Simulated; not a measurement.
# From LDA to G0W0: P2Ru (Pnnm)

How far does one-shot GW move the LDA gap of P2Ru (Pnnm)?

Method: LDA, then G0W0 on it, plane waves, PAW.

### Step 1. Set-up

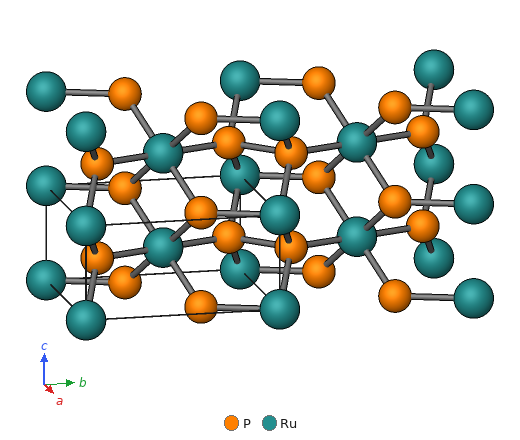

The cell as given, slightly off an axis (phosphorus orange, ruthenium teal). 1×2×2 cells are drawn. Some periodic images of atoms are drawn too.

The cell and positions come from the Crystallography Open Database and are kept as given unless a step says otherwise.

The logs state that the PAW files were generated under PBE.

### Step 2. The LDA band structure

Levels along a band path and on the mesh show where this functional puts the band edges.

This step: DFT, LDA, plane waves, PAW; PAW set soft_1.

Input file input.yaml:

```yaml
crystal:
  lattice:
    - [5.1169, 0.0, 0.0]
    - [0.0, 5.8915, 0.0]
    - [0.0, 0.0, 2.8709]
  atoms:
    - { symbol: P, position: [0.1617, 0.3727, 0.0] }
    - { symbol: P, position: [0.8383, 0.6273, 0.0] }
    - { symbol: P, position: [0.6617, 0.1273, 0.5] }
    - { symbol: P, position: [0.3383, 0.8727, 0.5] }
    - { symbol: Ru, position: [0.0, 0.0, 0.0] }
    - { symbol: Ru, position: [0.5, 0.5, 0.5] }
kpoints:
  mp_grid: { grid: [4, 4, 8] }
  band_path:
    path:
      - [[0.0, 0.0, 0.0], [0.5, 0.0, 0.0], [0.5, 0.5, 0.0], [0.0, 0.5, 0.0], [0.0, 0.0, 0.0], [0.0, 0.0, 0.5], [0.5, 0.0, 0.5], [0.5, 0.5, 0.5], [0.0, 0.5, 0.5], [0.0, 0.0, 0.5]]
      - [[0.5, 0.0, 0.0], [0.5, 0.0, 0.5]]
      - [[0.0, 0.5, 0.0], [0.0, 0.5, 0.5]]
      - [[0.5, 0.5, 0.0], [0.5, 0.5, 0.5]]
    npoints: 10
hamiltonian:
  xc: lda
  pseudopotentials: { kind: paw, paw: { folder: soft_1 }, xc_functional: pbe }
scf:
  occupations: { method: fermi_dirac, width: 0.02 }
  n_extra_bands: 6
output:
  eigenvalues: true
```

Command:

```bash
$ dft run input.yaml --threads 24 --pin off --max-ram 82944MiB --backend cuda --events-out ev --progress --plain --runs-dir out --devices 1 --max-vram 78GiB
```

Numbers of over 12 decimals in the logs are rounded to 6 here.

The program printed:

```text
scf.n_extra_bands = 6 over 26 filled bands (N_el = 52.0): the run solves 32 bands
GPUs: using 1 of 1 available (devices: 1).
Engine: dft, aarch64-unknown-linux-gnu
Pseudopotentials: kind: paw
Pseudopotential: P, paw, valence charge 5, recommended cutoff 420 eV (normal), soft_1/P.paw
Pseudopotential: Ru, paw, valence charge 16, recommended cutoff 420 eV (normal), soft_1/Ru.paw
Functional definition: SPW92
  exchange = slater_x
  correlation = pw_c
device memory: the entry about to start is reckoned to put 2.3 GiB on a device that reports 171.9 GiB free (of which the cap on the GPU budget leaves the run 78.0 GiB)
GPU FFT provider: cuFFT
GPU libraries: cuBLAS 13.8.1, cuFFT 12.4.0, cuSOLVER 12.3.2
GPU matrix products: emulated (plane waves: as basis.precision tells), large ones in fixed point in workspaces of 1.00 GiB
Crystal: 6 atoms, lattice volume = 86.547 Å³
Basis set: ecut = 420 eV, 1671 PW (Γ)
Bands: 32, of which v1, the nominal top of the filled ones, is band 26 counted from 1 (25 counted from 0)
Symmetry: 8 space group operations
Space group: Pnnm (ITA 58), of the structure as read, at distance tolerance 4.4e-5 Å
k-points: 45 of 128
Non-local potential: P, projectors of the file, l = 0: 2, l = 1: 2, l = 2: 1
Non-local potential: Ru, projectors of the file, l = 0: 3, l = 1: 2, l = 2: 2, l = 3: 1
PAW form: soft (Blöchl's): semilocal exchange-correlation on the pseudo side does not see the compensation charge
PAW frozen core: P, regenerated for the run's functional, and the local potential with it (the file was generated under x = pbe(κ = 0.804, μ = 0.219515), c = pbe(β = 0.066725))
PAW frozen core: Ru, regenerated for the run's functional, and the local potential with it (the file was generated under x = pbe(κ = 0.804, μ = 0.219515), c = pbe(β = 0.066725))
PAW one-centre angular grid: P, 110 points (default); XC on 64 Gauss nodes
PAW one-centre angular grid: Ru, 590 points (default); XC on 64 Gauss nodes
Initial density: superposition of atomic densities (chi_scale 0.1, normalization cell, long waves kept (reshape's long-wave potential 0.00 eV rms))
Initial wavefunctions: pseudopotential atomic-orbital guess
GPU buffer pool allocated for 28800 grid points (all kernels)
GPU transforms: local potential and band sums: pruned to the plane-wave sphere, on 36×40×20
Functional: x = slater, c = lda
SCF iter   1: F=—  HF=-14426.518166 eV  |F-HF|=—  |Δ(HF+E_count)|=         —  Δρ=9.54e-2  dr2=7.73e0  ethr=3.10e-3  ⟨swp⟩=9.5  Hψ=7904  notcnv=0
preconditioner: auto → Resta (q_TF=auto, 2.506 Å⁻¹)  ε∞=10.2  [insulator: Δε(μ)=0.579 eV  Ē_g=7.907 eV  σ=0.020 eV  W_gap=1.00  n_scr=22 (ndim 8)  ℏωp=23.9 eV  f_vac=0.000  D(μ)=0.00/eV (n_scr^D=0)  ε∞_Penn≈10.2]
SCF iter   2: F=—  HF=-14425.079221 eV  |F-HF|=—  |Δ(HF+E_count)|=    1.44e0  Δρ=4.28e-2  dr2=1.21e0  ethr=3.10e-3  ⟨swp⟩=3.0  Hψ=2997  notcnv=0  defer=42
SCF iter   3: F=—  HF=-14424.779915 eV  |F-HF|=—  |Δ(HF+E_count)|=   2.99e-1  Δρ=8.03e-3  dr2=4.06e-2  ethr=2.32e-3  ⟨swp⟩=2.1  Hψ=2115  notcnv=0  defer=42
SCF iter   4: F=—  HF=-14424.771069 eV  |F-HF|=—  |Δ(HF+E_count)|=   8.85e-3  Δρ=1.08e-3  dr2=1.05e-3  ethr=7.82e-5  ⟨swp⟩=3.0  Hψ=2858  notcnv=0  defer=67
SCF iter   5: F=—  HF=-14424.770954 eV  |F-HF|=—  |Δ(HF+E_count)|=   1.16e-4  Δρ=2.60e-4  dr2=6.34e-5  ethr=2.03e-6  ⟨swp⟩=2.3  Hψ=2473  notcnv=0  defer=67
SCF iter   6: F=—  HF=-14424.770881 eV  |F-HF|=—  |Δ(HF+E_count)|=   7.20e-5  Δρ=5.16e-5  dr2=2.33e-6  ethr=1.22e-7  ⟨swp⟩=2.3  Hψ=2056  notcnv=0  defer=67
SCF iter   7: F=-14424.770881 eV  HF=-14424.770881 eV  |F-HF|=7.50e-9  |Δ(HF+E_count)|=   4.18e-7  Δρ=6.29e-6  dr2=3.34e-8  ethr=1.92e-10  ⟨swp⟩=8.0  Hψ=5733  notcnv=0
SCF 1 converged in 7 iterations: F = -14424.770881 eV  dr2 = 3.34e-8
  greatest PAW one-centre occupation: 1.000 electrons in one spin orbital (limit 2), on the Ru atom at site 5 (counted from 0), in its partial waves of l = 0
device memory: the entry about to start is reckoned to put 4.1 GiB on a device that reports 171.9 GiB free (of which the cap on the GPU budget leaves the run 78.0 GiB)
NSCF: frozen V_eff on 124 k-points, pencils in batches of 32, up to order 144
SCF converged after 7 iterations
Free energy (F): -14424.770881 eV
Harris-Foulkes:  -14424.770881 eV  (|F-HF|=7.50e-9)
Internal energy: -14424.770881 eV  (E = F + TS)
E sigma→0 (E₀):  -14424.770881 eV
Entropy (-TS):   -0.000000 eV (-0.000 meV/atom)
Fermi energy:    13.821302 eV
--- Per-component energies (eV) ---
  E_band       = -257.505539
  E_kinetic    = 1208.317961
  E_local      = -4244.242310  (includes V_loc(G=0)·N_el)
  E_nonlocal   = 968.288528
  E_hartree    = 1552.806443
  E_xc         = -633.006748
  E_vxc        = -682.309384  (∫ρ·V_xc dr)
  E_paw        = -8881.712166  (= ΣΔE_a)
  E_vpaw       = -613.168512  (= ΣTr[D̂ρ^β])
  E_aug_tail   = 0.001115  (compensation charges beyond the density's cutoff)
  E_ewald      = -4396.836480
  E_core_change = 1.612775  (= ΣΔE_core)
  E_smearing   = -0.000000  (= −TS)
  E_closure    = 0.000000  (closes the sum)
  Σ components = -14424.770881   (vs F -14424.770881, Δ=0.00e0)
--- Band table (eV; the first three rows and the last of 45) ---
  k-point 0: bands = [... 22 lower, 12.3714, 12.7511, 13.0517, 13.3159, 15.1493, 16.6596, 17.0372, 17.5378, ... 2 higher]
  k-point 1: bands = [... 22 lower, 12.3322, 12.5061, 12.6037, 13.0595, 14.3536, 15.5135, 16.9713, 17.5368, ... 2 higher]
  k-point 2: bands = [... 22 lower, 12.2085, 12.2753, 12.5288, 12.7050, 14.0451, 14.3877, 16.6973, 16.7695, ... 2 higher]
  k-point 44: bands = [... 22 lower, 12.0503, 12.0503, 13.2975, 13.2975, 15.1306, 15.1306, 16.2853, 16.2853, ... 2 higher]
```

It took 1.3 s on 1 × NVIDIA GB200 (shared by 2 runs) with 24 threads of Arm Neoverse V2, shared host; peak memory 1.1 GiB; 3 s of CPU time.

In the SCF lines HF is the Harris–Foulkes energy and dr2 the Hartree energy of the density residual, in eV; the loop may stop once dr2 is under the threshold and the program's other checks hold. Hψ counts applications of the Hamiltonian.

Numbers from this step:

* filled bands: 26
* gap: 0.4555 eV
* valence top at: T
* conduction bottom at: k = (0.000, 0.000, 0.250)
* least direct gap: 0.9482 eV

Over mesh and path the gap is 0.456 eV, from k = (0.000, 0.500, 0.500) to k = (0.000, 0.000, 0.250). The least direct gap found is 0.948 eV, at k = (0.000, 0.250, 0.250).

Electronic bands along the path, in eV, zero at the top of the highest nominally filled band:

| point | band 23 | band 24 | band 25 | band 26 | band 27 | band 28 | band 29 | band 30 |
| --- | --- | --- | --- | --- | --- | --- | --- | --- |
| Γ | -1.22 | -0.84 | -0.54 | -0.27 | 1.56 | 3.07 | 3.45 | 3.95 |
| X | -1.05 | -1.05 | -0.52 | -0.52 | 3.81 | 3.81 | 3.86 | 3.86 |
| S | -0.50 | -0.50 | -0.40 | -0.40 | 2.62 | 2.62 | 4.10 | 4.10 |
| Y | -0.62 | -0.62 | -0.62 | -0.62 | 2.76 | 2.76 | 3.06 | 3.06 |
| Γ | -1.22 | -0.84 | -0.54 | -0.27 | 1.56 | 3.07 | 3.45 | 3.95 |
| Z | -1.09 | -1.09 | -0.90 | -0.90 | 1.16 | 1.16 | 3.02 | 3.02 |
| U | -2.08 | -2.08 | -1.24 | -1.24 | 2.04 | 2.04 | 3.31 | 3.31 |
| R | -1.54 | -1.54 | -0.29 | -0.29 | 1.54 | 1.54 | 2.70 | 2.70 |
| T | -1.95 | -1.95 | 0.00 | 0.00 | 1.33 | 1.33 | 1.92 | 1.92 |
| Z | -1.09 | -1.09 | -0.90 | -0.90 | 1.16 | 1.16 | 3.02 | 3.02 |
| jump to X | -1.05 | -1.05 | -0.52 | -0.52 | 3.81 | 3.81 | 3.86 | 3.86 |
| U | -2.08 | -2.08 | -1.24 | -1.24 | 2.04 | 2.04 | 3.31 | 3.31 |
| jump to Y | -0.62 | -0.62 | -0.62 | -0.62 | 2.76 | 2.76 | 3.06 | 3.06 |
| T | -1.95 | -1.95 | 0.00 | 0.00 | 1.33 | 1.33 | 1.92 | 1.92 |
| jump to S | -0.50 | -0.50 | -0.40 | -0.40 | 2.62 | 2.62 | 4.10 | 4.10 |
| R | -1.54 | -1.54 | -0.29 | -0.29 | 1.54 | 1.54 | 2.70 | 2.70 |

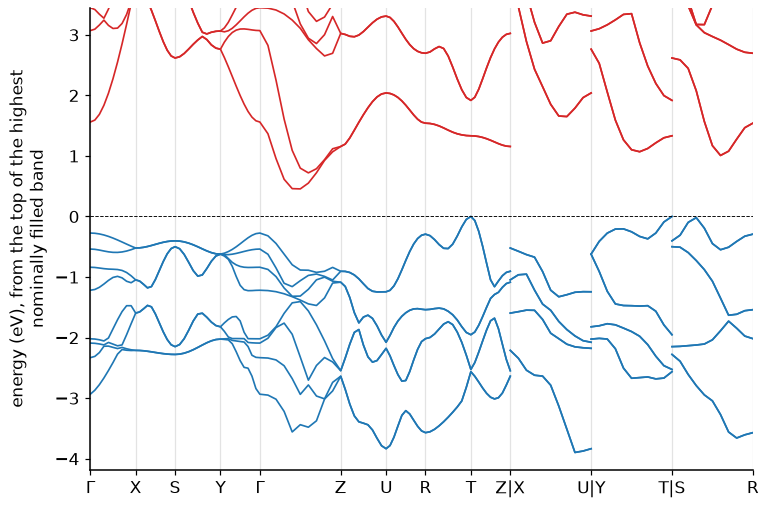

Electronic bands along the path; lines of filled and empty bands in two colours.

### Step 3. One-shot GW

G0W0 replaces the xc potential by a self-energy built once from the orbitals of the start. Levels are corrected in the window of bands that the input names, at points of the mesh.

This step: G0W0 on LDA, plane waves, PAW; PAW set soft_1.

input.yaml, the sections that differ from step 2:

```yaml
kpoints:
  mp_grid: { grid: [4, 4, 6] }
scf:
  occupations: { method: fixed }
gw:
  n_empty_bands: 555
  ecut_chi: 200.0
  qp_bands: [v2, c2]
  qp_kpoints: band_edges
  screening: { model: contour_deformation }
# crystal, hamiltonian: as in step 2
# output: removed
```

The program printed:

```text
GPUs: using 1 of 1 available (devices: 1).
[...]
Crystal: 6 atoms, lattice volume = 86.547 Å³
Basis set: ecut = 420 eV, 1671 PW (Γ)
Bands: 32, of which v1, the nominal top of the filled ones, is band 26 counted from 1 (25 counted from 0)
Symmetry: 8 space group operations
[...]
k-points: 36 of 96
[...]
SCF iter   1: F=—  HF=-14426.516158 eV  |F-HF|=—  |Δ(HF+E_count)|=         —  Δρ=9.56e-2  dr2=7.77e0  ethr=3.10e-3  ⟨swp⟩=4.9  Hψ=4795  notcnv=0  defer=134
[...]
SCF iter   8: F=-14424.761857 eV  HF=-14424.761857 eV  |F-HF|=6.77e-10  |Δ(HF+E_count)|=   1.14e-8  Δρ=2.37e-6  dr2=4.03e-9  ethr=1.92e-10  ⟨swp⟩=11.2  Hψ=5081  notcnv=0
SCF 1 converged in 8 iterations: F = -14424.761857 eV  dr2 = 4.03e-9
[...]
NSCF: frozen V_eff on 36 k-points, pencils in batches of 32, up to order 128
the band table was solved once the SCF had ended and its energy, with any forces and stress, was formed, with the checks that follow a solve (4906 applications of the Hamiltonian). They found nothing against the state; the energy, forces and stress were not computed again (output.eigenvalues in the input reference)
concurrent solve slots: 18 of 24 are kept, ahead of what memory takes: no pass of the eigensolver takes more rounds on 18
[...]
NSCF: frozen V_eff on 36 k-points
G₀W₀ screening: q 1/36
[... further progress lines ...]
SCF converged after 8 iterations
Free energy (F): -14424.761857 eV
[...]
18    28     15.0646   -16.0781    -3.9905   -20.4313  0.7410    15.4298    15.4273  root
    19    25     12.8120   -20.6953     1.9756   -18.6142  0.7513    12.7063    12.7065  root
    19    26     12.8793   -21.2634     2.0716   -19.1198  0.7477    12.8072    12.8073  root
    19    27     14.9970   -18.3531    -4.2622   -23.1230  0.7284    15.5109    15.5047  root
    19    28     15.2608   -19.0609    -4.5628   -24.1599  0.7158    15.8050    15.7970  root
    20    25     13.0857   -26.7061     3.2556   -23.6462  0.7170    13.2806    13.2814  root
    20    26     13.0857   -26.7061     3.2556   -23.6462  0.7170    13.2806    13.2814  root
    20    27     16.5035   -15.9624    -4.3575   -20.7658  0.7534    16.9524    16.9493  root
    20    28     16.5035   -15.9624    -4.3575   -20.7658  0.7534    16.9524    16.9493  root
    21    25     13.1303   -23.2082     2.2405   -21.0314  0.7384    13.1940    13.1941  root
    21    26     13.1303   -23.2082     2.2405   -21.0314  0.7384    13.1940    13.1941  root
    21    27     15.3823   -14.5745    -3.7949   -18.6350  0.7505    15.6492    15.6480  root
    21    28     15.3823   -14.5745    -3.7949   -18.6350  0.7505    15.6492    15.6480  root
    22    25     13.1399   -20.2668     1.4905   -18.7013  0.7528    13.0650    13.0651  root
    22    26     13.1399   -20.2668     1.4905   -18.7013  0.7528    13.0650    13.0651  root
    22    27     14.7745   -17.0588    -3.8472   -21.3084  0.7424    15.1797    15.1769  root
    22    28     14.7745   -17.0588    -3.8472   -21.3084  0.7424    15.1797    15.1769  root
    23    25     13.0598   -18.0416     1.1759   -16.6550  0.7653    12.8485    12.8491  root
    23    26     13.0598   -18.0416     1.1759   -16.6550  0.7653    12.8485    12.8491  root
    23    27     15.0120   -18.7363    -4.3702   -23.6374  0.7250    15.5501    15.5429  root
    23    28     15.0120   -18.7363    -4.3702   -23.6374  0.7250    15.5501    15.5429  root
    24    25     13.0650   -26.8078     3.3996   -23.5917  0.7150    13.2478    13.2486  root
    24    26     13.0650   -26.8078     3.3996   -23.5917  0.7150    13.2478    13.2486  root
    24    27     17.3951   -11.0126    -4.7925   -16.0667  0.7633    17.6579    17.6568  root
    24    28     17.3951   -11.0126    -4.7925   -16.0667  0.7633    17.6579    17.6568  root
    25    25     12.8598   -20.3368     1.9024   -18.3403  0.7491    12.7655    12.7657  root
    25    26     12.8598   -20.3368     1.9024   -18.3403  0.7491    12.7655    12.7657  root
    25    27     15.9158   -14.2555    -4.3247   -18.9014  0.7489    16.2384    16.2370  root
    25    28     15.9158   -14.2555    -4.3247   -18.9014  0.7489    16.2384    16.2370  root
    28    25     13.1250   -26.9972     3.3244   -23.8741  0.7167    13.3254    13.3262  root
    28    26     13.1250   -26.9972     3.3244   -23.8741  0.7167    13.3254    13.3262  root
    28    27     16.8213   -14.4785    -4.5252   -19.3864  0.7546    17.2060    17.2040  root
    28    28     16.8213   -14.4785    -4.5252   -19.3864  0.7546    17.2060    17.2040  root
    29    25     13.0452   -21.1091     1.9210   -19.1527  0.7466    13.0098    13.0099  root
    29    26     13.0452   -21.1091     1.9210   -19.1527  0.7466    13.0098    13.0099  root
    29    27     15.7346   -14.1616    -4.2415   -18.7112  0.7518    16.0443    16.0426  root
    29    28     15.7346   -14.1616    -4.2415   -18.7112  0.7518    16.0443    16.0426  root
    31    25     12.8634   -20.6054     1.9097   -18.6065  0.7507    12.7740    12.7742  root
    31    26     12.8634   -20.6054     1.9097   -18.6065  0.7507    12.7740    12.7742  root
    31    27     15.4235   -19.1385    -4.7213   -24.3926  0.7122    15.9652    15.9563  root
[...]
33    25     13.5380   -18.7977     1.2914   -17.3530  0.7659    13.3844    13.3847  root
    33    26     13.5380   -18.7977     1.2914   -17.3530  0.7659    13.3844    13.3847  root
    33    27     15.4989   -14.7742    -4.1175   -19.2248  0.7549    15.8337    15.8320  root
    33    28     15.4989   -14.7742    -4.1175   -19.2248  0.7549    15.8337    15.8320  root
    34    25     13.0571   -20.9604     1.9165   -18.9743  0.7480    12.9875    12.9876  root
    34    26     13.0571   -20.9604     1.9165   -18.9743  0.7480    12.9875    12.9876  root
    34    27     14.6210   -17.6879    -3.9081   -22.0608  0.7434    15.0893    15.0859  root
    34    28     14.6210   -17.6879    -3.9081   -22.0608  0.7434    15.0893    15.0859  root
    35    25     13.2976   -18.8233     1.3935   -17.2328  0.7624    13.1001    13.1006  root
    35    26     13.2976   -18.8233     1.3935   -17.2328  0.7624    13.1001    13.1006  root
    35    27     15.1270   -19.0132    -4.3656   -23.9160  0.7240    15.6713    15.6642  root
    35    28     15.1270   -19.0132    -4.3656   -23.9160  0.7240    15.6713    15.6642  root
```

Elapsed: 29 s, on 1 × NVIDIA GB200 (shared by 2 runs) with 24 threads; peak memory 3.7 GiB; 1.8 min of CPU time.

This step gave:

```yaml
bands_summed: 581
rpa_eps_infinity_on_this_mesh_eigenvalues: 17.23, 21.31, 22.17
plane_waves_in_the_screening_matrix: 549
q_points_in_the_mesh: 96
g0w0_gap_over_the_corrected_points: 0.8948 eV
k_of_the_valence_top: 0, 0, 0
k_of_the_conduction_bottom: 0, 0, 0.1667
starting_gap_on_the_mesh: 0.5418 eV
z_at_the_valence_top: 0.7188
z_at_the_conduction_bottom: 0.7516
least_direct_g0w0_gap_over_the_corrected_points: 1.358 eV
```

Over 29 of 36 irreducible mesh points the G0W0 gap is 0.895 eV, from k = Γ to k = (0.000, 0.000, 0.167). The LDA gap of this run on the mesh is 0.542 eV. Other states bound it: the two that bound the G0W0 gap lie 0.819 eV apart in LDA, so state for state the correction is 0.895 − 0.819 = +0.076 eV, while gap against gap it is 0.895 − 0.542 = +0.353 eV. The start of this run differs from the step before in mesh (4×4×8 and 4×4×6).

Labels follow the order of the start: v1 is the top filled band, c1 the lowest empty one; levels that stay degenerate share a row, the window can cut a multiplet, doubted levels are not marked in this list, bands outside the window were not corrected, and the list may be a part of the corrected levels. The levels before and after the correction (eV, zero at the valence-band top of each column):

|  | conduction bottom | valence top |
| --- | --- | --- |
| Kohn-Sham | 0.54 | 0.00 |
| G0W0 | 0.89 | 0.00 |

|  | level | occupation | energy (eV) |
| --- | --- | --- | --- |
| Kohn-Sham | Γ v2 | 2 | -0.541 |
| Kohn-Sham | Γ v1 | 2 | -0.277 |
| Kohn-Sham | Γ c1 | 0 | 1.562 |
| Kohn-Sham | Γ c2 | 0 | 3.072 |
| Kohn-Sham | (0 0 0.167) v2 | 2 | -1.155 |
| Kohn-Sham | (0 0 0.167) v1 | 2 | -0.687 |
| Kohn-Sham | (0 0 0.167) c1 | 0 | 0.542 |
| Kohn-Sham | (0 0 0.167) c2 | 0 | 1.416 |
| G0W0 | Γ v2 | 2 | -0.278 |
| G0W0 | Γ v1 | 2 | 0.000 |
| G0W0 | Γ c1 | 0 | 1.725 |
| G0W0 | Γ c2 | 0 | 3.292 |
| G0W0 | (0 0 0.167) v2 | 2 | -0.922 |
| G0W0 | (0 0 0.167) v1 | 2 | -0.503 |
| G0W0 | (0 0 0.167) c1 | 0 | 0.895 |
| G0W0 | (0 0 0.167) c2 | 0 | 1.662 |

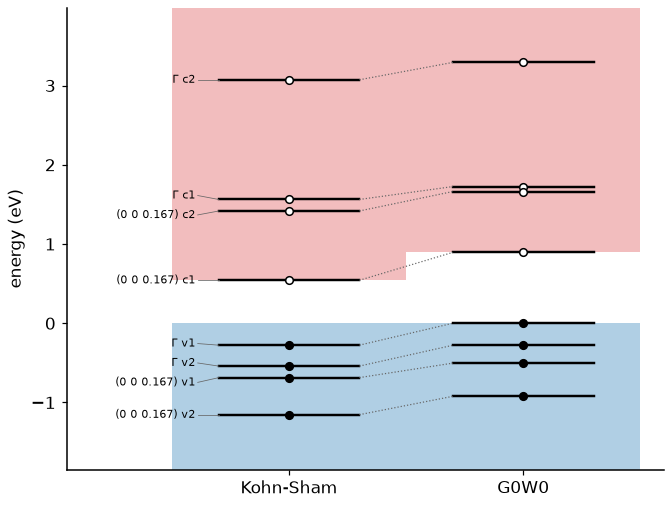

Levels before and after the correction. Shaded: valence and conduction bands. Filled marks are occupied levels, open marks empty ones.

The parts of the quasiparticle energy for the two states that bound the G0W0 gap, in eV on the run's own scale (QP = start + Σx + Σc − Vxc, with Σc at the quasiparticle energy):

| edge | k | band | start | Σx | Σc | Vxc | Z | QP |
| --- | --- | --- | --- | --- | --- | --- | --- | --- |
| valence top | Γ | 26 | 13.312 | −27.478 | 3.268 | −24.431 | 0.719 | 13.533 |
| conduction bottom | (0.000, 0.000, 0.167) | 27 | 14.131 | −15.963 | −3.070 | −19.328 | 0.752 | 14.427 |

(Continued in part 2 of 2.)

[Paths, hosts, dates, memory and timing lines, banners, echoed tables and standing remarks are left out of the program output.]

[Logs are printed without paths, hosts, clocks, repeated set-up lines and the standing remarks that a program may print on its own settings, such as how far it seeks lower states.]

[Runs of the session that timed out or met a known fault of the program may be left out.]

[Cells called generated may have been cut or substituted from an entry of the Crystallography Open Database or the Materials Project.]

[Hosts, paths, dates, database ids (printed as entryN), source tags and the programs' standing remarks are cut or masked in the printed files.]

[Where an RPA ε∞ is given, it is that of the G0W0 mesh and is not shown converged in it. Names of k-points follow the symmetry that the program found, which can be lower than the space group named. Band edges on a path are those of the sampled points; other points can move an edge, and change direct to indirect where valleys lie close.]

[Hybrid gaps are those of their k-mesh and are not shown converged in it.]
